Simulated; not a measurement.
# The crystal structure of In₆WO₁₂

In₆WO₁₂ (space group R3̄, No. 148); a = 9.520 Å and c = 8.949 Å. This is the relaxed structure, by PBEsol.

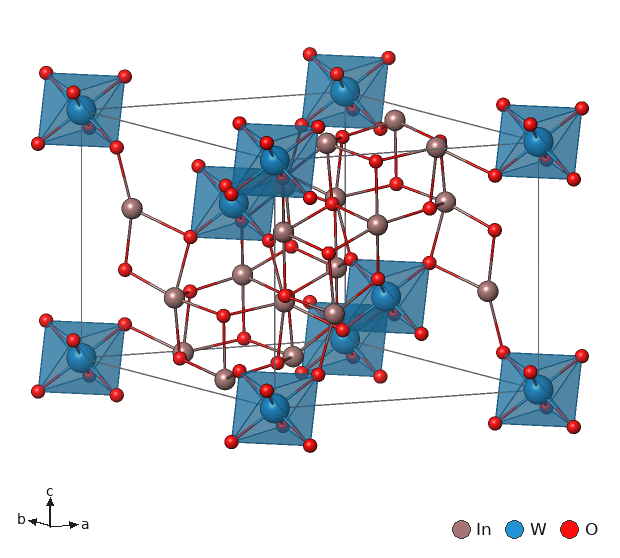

The W atoms sit inside the shaded polyhedra. Thin lines mark the conventional cell. Atoms beyond the cell are drawn where they complete the neighbours of those inside.

Each In has six O neighbours, 2.08–2.29 Å away. Each W has six O neighbours, 1.93 Å away, at the corners of an octahedron. No two WO₆ octahedra have an atom in common. The bonds link all atoms into one three-dimensional net.

The conventional cell holds 3 formula units in 702.4 Å³, which makes a density of 7.55 g/cm³. Whether In₆WO₁₂ takes this structure at room conditions isn't tested here.

Cost of the run (cell relaxation, PBEsol, In6WO12, 19 atoms, k-mesh 5×5×5, cutoff 420 eV): 48 s of wall time on 4 threads of Arm Neoverse V1, shared host.
